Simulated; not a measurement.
# Geometry relaxation of Zr₉CoO₂₀ (part 1 of 4)

Zr₉CoO₂₀ (defect cell, 30 atoms in the cell), computed with DFT PBE, scalar-relativistic, plane waves, PAW, spin-polarised.

The structure derives from a Materials Project entry. It belongs to a series of runs on one base structure; here: Co on a Zr site (a), charge +0, atoms relaxed at the host's cell. Figures and captions count atoms from 1; the log counts them from 0 in places.

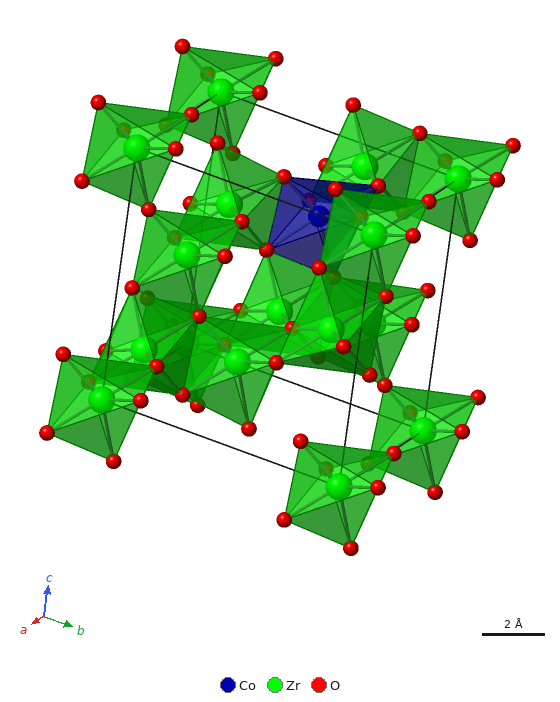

Figure 1. The structure as given in the input (polyhedral view of the cell of the calculation, seen slightly off an axis; polyhedra are completed across the faces of the cell).

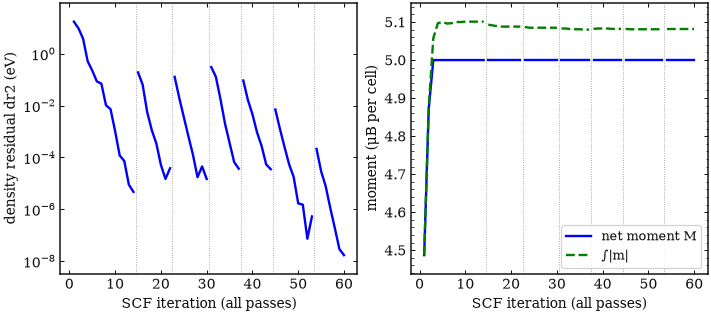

Figure 2. Convergence of the self-consistent field: density residual dr2 and magnetic moment against the SCF iteration. The dotted lines part the SCF passes of the relaxation: geometry steps, rejected trials and re-solves on a re-selected basis. The 7 passes take 7 to 14 iterations each, 60 in all. The net moment goes from 4.5 to 5.0 μB per cell.

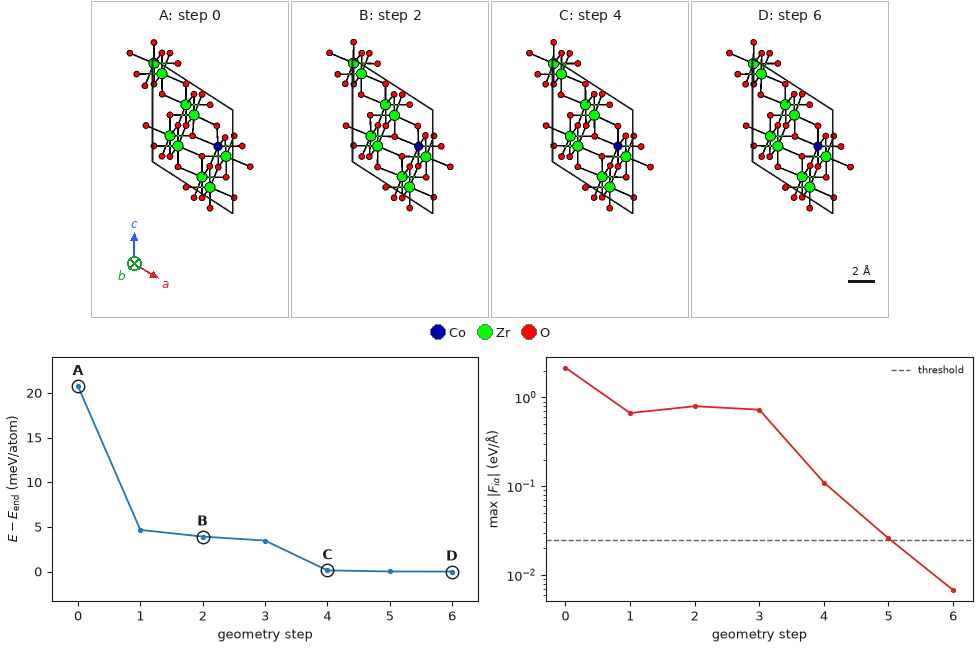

Figure 3. Frames of the relaxation (ball-and-stick view of the cell of the calculation (origin shifted), with bonded neighbours outside it, along the b axis) above the curves, on which the letters mark them (the first geometry is step 0 here and step 1 in the log).

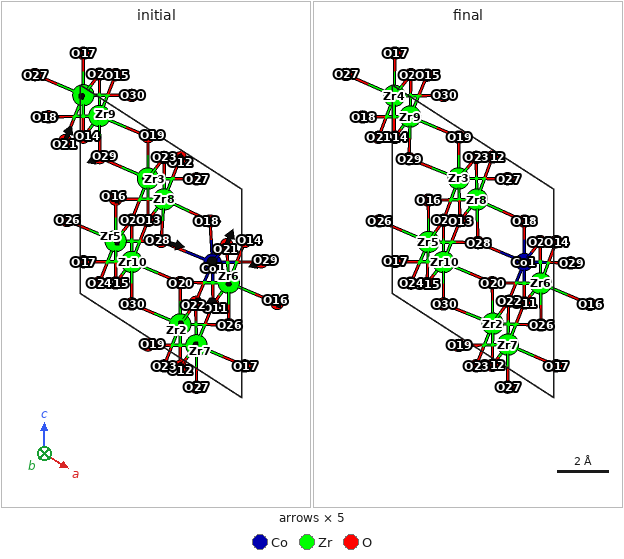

Figure 4. Before (left) and after (right) the relaxation, at one scale (ball-and-stick view of the cell of the calculation (origin shifted), with bonded neighbours outside it, along the b axis). The black arrows give the displacements, magnified 5 times. O28 moves most: 0.20 Å. Largest moves by element: O 0.20 Å, Co 0.12 Å, Zr 0.06 Å. The cell stays as it was. Among the contacts that change: Co1–O28 2.192 → 1.991 Å, Co1–O18 2.282 → 2.112 Å, Zr4–O21 2.264 → 2.112 Å, Co1–O29 2.133 → 1.990 Å. Among the angles that change: O18–Co1–O22 97.2° → 104.0°, O18–Co1–O21 110.4° → 104.1°, Zr5–O28–Zr8 108.2° → 102.3°. The energy falls by 20.8 meV per atom in 6 geometry steps. Largest force component: 2.2 eV/Å at the start, 0.0068 eV/Å at the end. (Atoms are counted from 1 in the order of the input.)

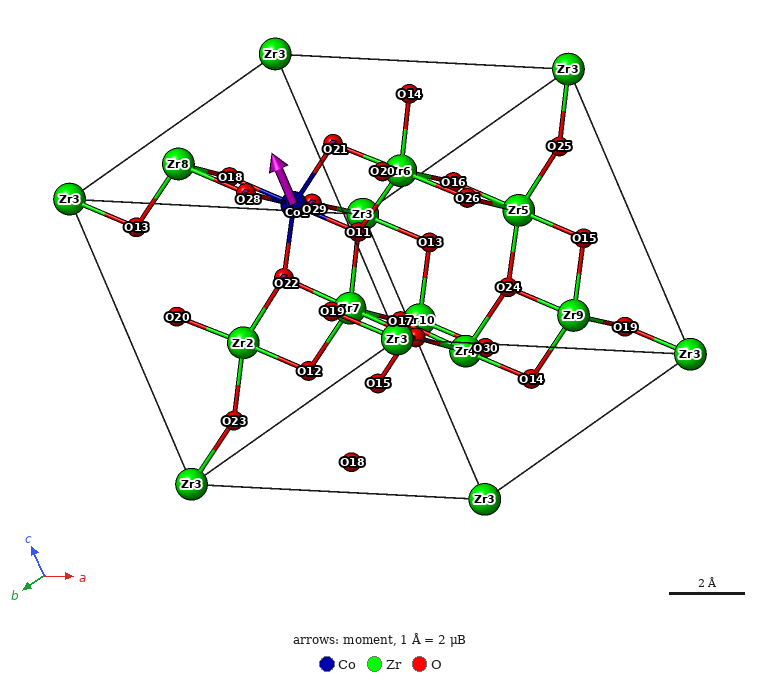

Figure 5. Magnetic moments of the sites as pink arrows (ball-and-stick view of the cell of the calculation, seen at an oblique angle; atoms are numbered from 1 in the order of the input); small moments hardly show. The run is collinear, so the axis drawn is arbitrary. Site moments: Co1 (3.04 μB); O21, O22, O28, O29 (0.25 μB); O11, O18 (0.18 μB). They are counted near the atoms and needn't add up to the moment of the cell.

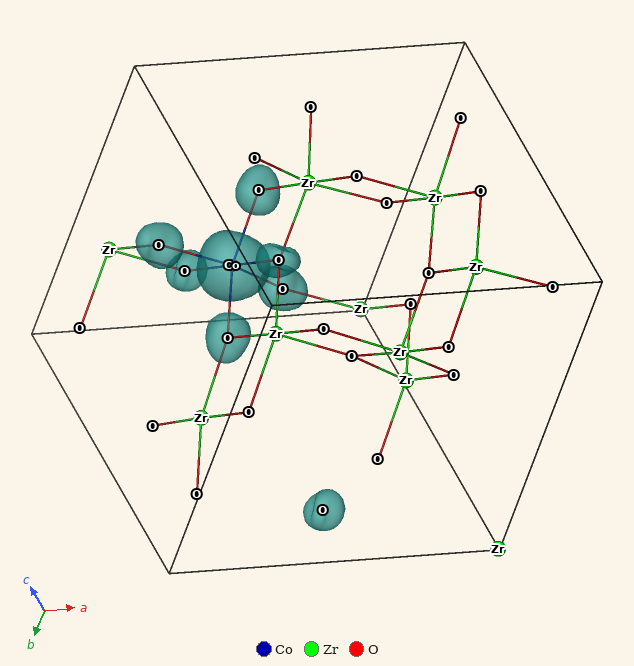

Figure 6. Isosurfaces of the magnetisation density (up minus down) at +0.1 (teal) and −0.1 e/Å³ (pink), seen at an oblique angle. Sticks mark near contacts. The outline is the calculation cell. The spin density sits on Co: +3.0 μB in one cell of 30 atoms: a single local moment. The cell of the calculation (30 atoms) carries 5.0 μB net. Only one sign reaches the isovalue. Core electrons are frozen (PAW), so the fields are smoothed inside the atomic spheres.

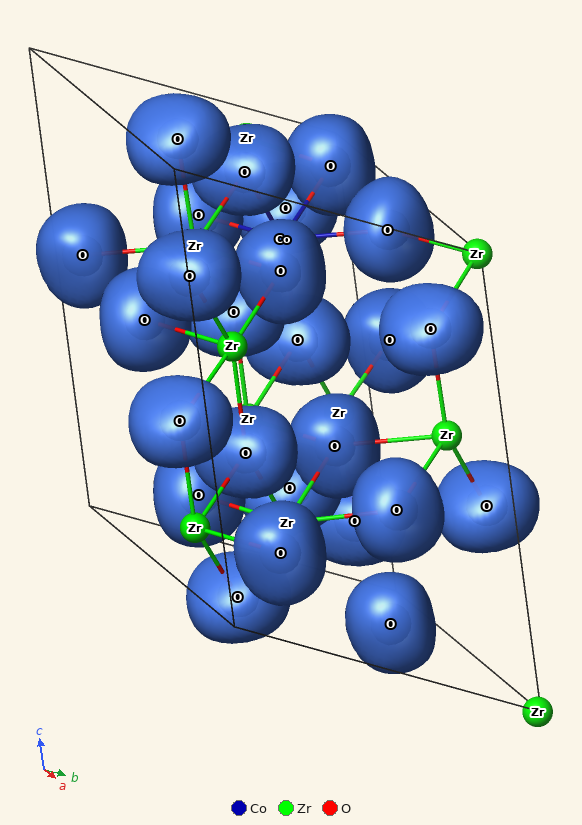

Figure 7. Isosurface of the electron localisation function at 0.7 (blue), seen slightly off an axis. Only the valence region is drawn (cores and ρ < 0.01 e/Å³ removed). Sticks mark near contacts. The outline is the calculation cell. Profiles from the grid: Co–O (1.99 Å): the ELF is about 0.20 at the midpoint. Zr–O (2.06 Å): the ELF peaks at about 0.85 in the valence shell of O, 0.6 Å from its nucleus, and drops to about 0.25 between the two atoms.

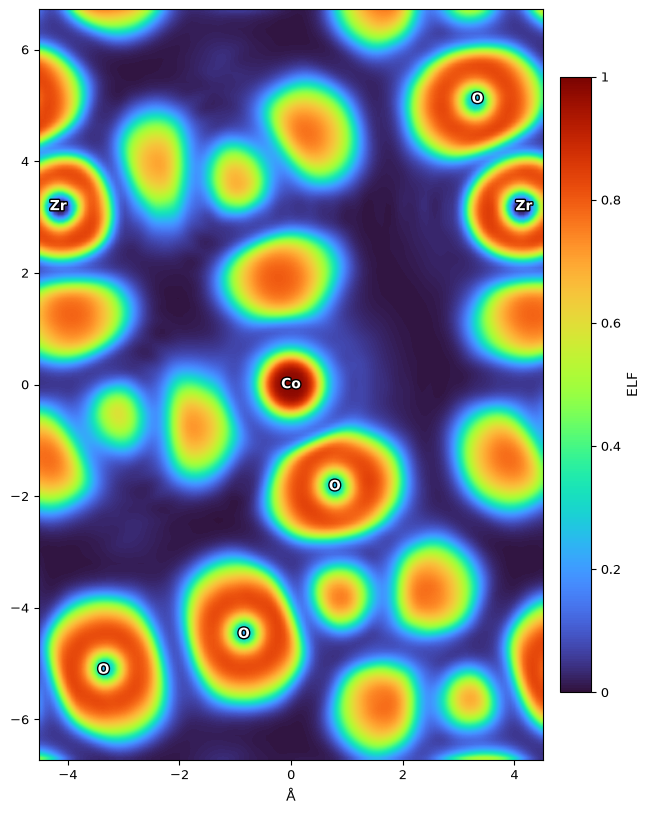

Figure 8. Electron localisation function on the (011) plane of the calculation cell. The section cuts through Co, Zr and O sites. Co–O (1.99 Å): the ELF is about 0.20 at the midpoint. Zr–O (2.10 Å): the ELF peaks at about 0.85 in the valence shell of O, 0.6 Å from its nucleus, and drops to about 0.20 between the two atoms. The strong features right at Co and Zr lie inside the PAW spheres (semicore, d or f shells) and say nothing about bonding.

The input and output of the run follow.

## Input
```yaml
crystal:
  lattice:
    - [-2.0155992981, -6.0467978943, -5.3802048056]
    - [6.0467978943, -2.0155992981, 5.3802048056]
    - [-6.0467978943, 2.0155992981, 5.3802048056]
  atoms:
    - { symbol: Co, position: [0.3997344197, 0.584876644, 0.79696337], spin: 3.0 }
    - { symbol: Zr, position: [0.2, 0.8, 0.4] }
    - { symbol: Zr, position: [0.0, 0.0, 0.0] }
    - { symbol: Zr, position: [0.6, 0.4, 0.2] }
    - { symbol: Zr, position: [0.8, 0.2, 0.6] }
    - { symbol: Zr, position: [0.5, 0.25, 0.75] }
    - { symbol: Zr, position: [0.3, 0.45, 0.35] }
    - { symbol: Zr, position: [0.1, 0.65, 0.95] }
    - { symbol: Zr, position: [0.7, 0.05, 0.15] }
    - { symbol: Zr, position: [0.9, 0.85, 0.55] }
    - { symbol: O, position: [0.4026500403, 0.3946420804, 0.5975211751] }
    - { symbol: O, position: [0.2, 0.5988187034, 0.1988187034] }
    - { symbol: O, position: [0.0, 0.7988187034, 0.7988187034] }
    - { symbol: O, position: [0.6, 0.1988187034, 0.9988187034] }
    - { symbol: O, position: [0.8, 0.9988187034, 0.3988187034] }
    - { symbol: O, position: [0.8, 0.4011812966, 0.8011812966] }
    - { symbol: O, position: [0.6, 0.6011812966, 0.4011812966] }
    - { symbol: O, position: [0.3843906105, 0.8008816427, -0.011731367] }
    - { symbol: O, position: [0.0, 0.2011812966, 0.2011812966] }
    - { symbol: O, position: [0.2, 0.0011812966, 0.6011812966] }
    - { symbol: O, position: [0.4875547877, 0.4494863925, 0.9260344475] }
    - { symbol: O, position: [0.2952282352, 0.6451450979, 0.5532407589] }
    - { symbol: O, position: [0.1, 0.8511812966, 0.1511812966] }
    - { symbol: O, position: [0.7, 0.2511812966, 0.3511812966] }
    - { symbol: O, position: [0.9, 0.0511812966, 0.7511812966] }
    - { symbol: O, position: [0.5, 0.0488187034, 0.5488187034] }
    - { symbol: O, position: [0.3, 0.2488187034, 0.1488187034] }
    - { symbol: O, position: [0.0816727565, 0.439261803, 0.739217331] }
    - { symbol: O, position: [0.7017132345, 0.8466705736, 0.9515001837] }
    - { symbol: O, position: [0.9, 0.6488187034, 0.3488187034] }
  host:
    lattice:
      - [-2.0155992981, 2.0155992981, 5.3802048056]
      - [2.0155992981, -2.0155992981, 5.3802048056]
      - [2.0155992981, 2.0155992981, -5.3802048056]
    atoms:
      - { symbol: Zr, position: [0.0, 0.0, 0.0] }
      - { symbol: Zr, position: [0.75, 0.25, 0.5] }
      - { symbol: O, position: [0.7988187034, 0.7988187034, 0.0] }
      - { symbol: O, position: [0.2011812966, 0.2011812966, 0.0] }
      - { symbol: O, position: [0.9511812966, 0.4511812966, 0.5] }
      - { symbol: O, position: [0.5488187034, 0.0488187034, 0.5] }
basis:
  ecutwfc: 420
  xc_grid: 2
kpoints:
  mp_grid: { grid: [2, 2, 2], shift: [0.5, 0.5, 0.5] }
hamiltonian:
  xc: pbe
scf:
  occupations: { method: gaussian, width: 0.01 }
output:
  forces: true
  stress: false
  eigenvalues: true
  populations: true
  charged_corrections:
    defect_position: [0.4, 0.6, 0.8]
    epsilon: [[18.1445, 0.0, 0.0], [0.0, 18.1445, 0.0], [0.0, 0.0, 14.8042]]
  write_density: true
  write_potential: true
  elf: true
  volumetric_format: npy
magnetization:
  spin_polarized: true
relax:
  adjacent_minimum: "off"
  f_tol: 0.025
  max_steps: 45
```

Command:
```bash
dft run input.yaml --threads 4 --pin off --max-ram 10240MiB --backend cpu --events-out ev --progress --plain --runs-dir out
```

## Output
```
Engine: dft, x86_64-unknown-linux-gnu
Pseudopotentials: kind: paw
Pseudopotential: Co, paw, valence charge 17, recommended cutoff 420 eV (normal), Co.paw
Pseudopotential: Zr, paw, valence charge 12, recommended cutoff 420 eV (normal), Zr.paw
Pseudopotential: O, paw, valence charge 6, recommended cutoff 420 eV (normal), O.paw
Functional definition: PBE
  parameter kappa = 0.804
  parameter beta = 0.06672455060314922
  exchange = pbe_x(kappa = kappa, mu = beta*pi^2/3)
  correlation = pbe_c(beta = beta)
Crystal: 30 atoms, lattice volume = 437.157 Å³
Basis set: ecut = 420 eV, 8469 PW (Γ), exchange–correlation on 120×120×120 points (8 copies of the dense FFT grid, shifted against one another)
Bands: 154, of which v1, the nominal top of the filled ones, is band 123 counted from 1 (122 counted from 0)
Symmetry: 1 space group operations
Space group: P1 (ITA 1), of the structure as read, at distance tolerance 7.6e-5 Å
Magnetic group: BNS 1.1 (UNI 1), of the structure as read, at distance tolerance 7.6e-5 Å
k-points: 4 of 8 (time reversal used)
Non-local potential: Co, projectors of the file, l = 0: 3, l = 1: 2, l = 2: 3, l = 3: 1
Non-local potential: Zr, projectors of the file, l = 0: 3, l = 1: 2, l = 2: 2, l = 3: 2
Non-local potential: O, projectors of the file, l = 0: 2, l = 1: 2, l = 2: 1
PAW form: soft (Blöchl's): semilocal exchange-correlation on the pseudo side does not see the compensation charge
PAW one-centre angular grid: Co, 590 points (default); XC on 64 Gauss nodes
PAW one-centre angular grid: Zr, 590 points (default); XC on 64 Gauss nodes
PAW one-centre angular grid: O, 110 points (default); XC on 64 Gauss nodes
Initial density: superposition of atomic densities (chi_scale 0.1, normalization cell, long waves kept (reshape's long-wave potential 0.07 eV rms))
Starting moments: Σ|m| = 3 μB on 1 of 30 sites
Initial wavefunctions: pseudopotential atomic-orbital guess
Functional: x = pbe(κ = 0.804, μ = 0.2195149727645171), c = pbe(β = 0.06672455060314922)
```

The PBE relaxation behind this (30 atoms in its input) took 96 s (wall time) on 4 threads of Intel Xeon 6975P-C (Granite Rapids), with a peak memory of 1.8 GiB. The machine was shared, so the time is rough. The program was a development build.
